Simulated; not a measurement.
# Phonon dispersion of LiCl

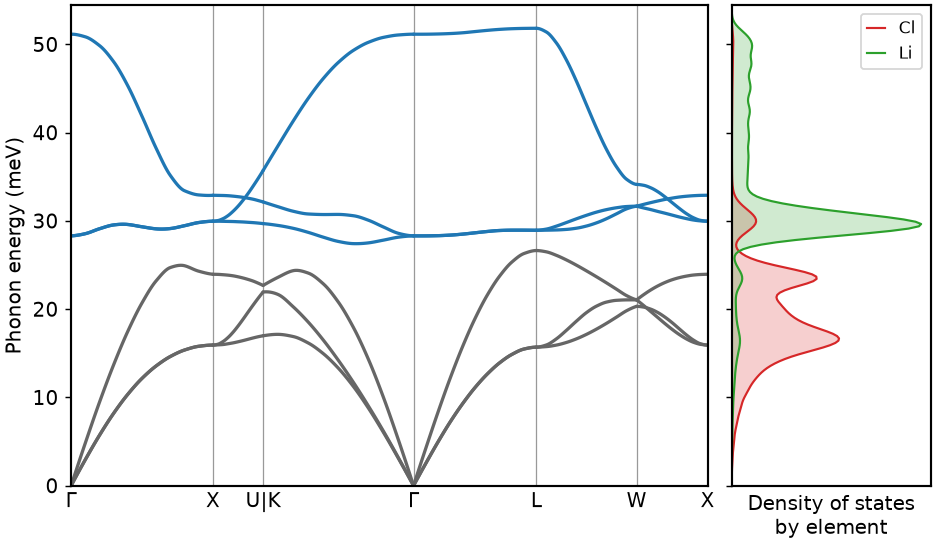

LiCl, cubic, space group Fm3̄m (No. 225); a = 4.964 Å. The plot shows phonons computed with LDA by linear response on a 4 × 4 × 4 mesh of wavevectors (a plane-wave cutoff of 420 eV and 8 × 8 × 8 k-points), at the computed lattice constants. Acoustic and optical branches have colours of their own. The density of states is smoothed a little.

Six branches are drawn, three for each of the two atoms of the primitive cell. The highest frequency on these lines is 51.8 meV, at L. In the lowest 30 % of the frequency range Cl has 90 % of the density of states, in the highest quarter Li has 96 %. Half of the modes lie below 26.7 meV, and the density of states is highest near 29.6 meV. The slopes of the acoustic branches next to Γ give speeds of sound towards X of 3.5 km/s for the two transverse waves and 5.8 km/s for the longitudinal one. Along Γ–X, for example, the two lowest branches coincide: they are the transverse acoustic pair, which reaches 15.9 meV at X. With these modes the heat capacity at 300 K is 91 % of the Dulong–Petit value. The zero-point energy comes to 39.3 meV per atom. Close to Γ the long-range electric field of the longitudinal optical vibrations matters: towards X the highest mode starts at 51.2 meV, while without that field no zone-centre mode would lie above 28.3 meV.

The run (DFPT phonons, LDA, LiCl, 2 atoms, k-mesh 8×8×8, cutoff 420 eV, q-mesh 4×4×4) took 25 s on 4 threads of Arm Neoverse V1, shared host.
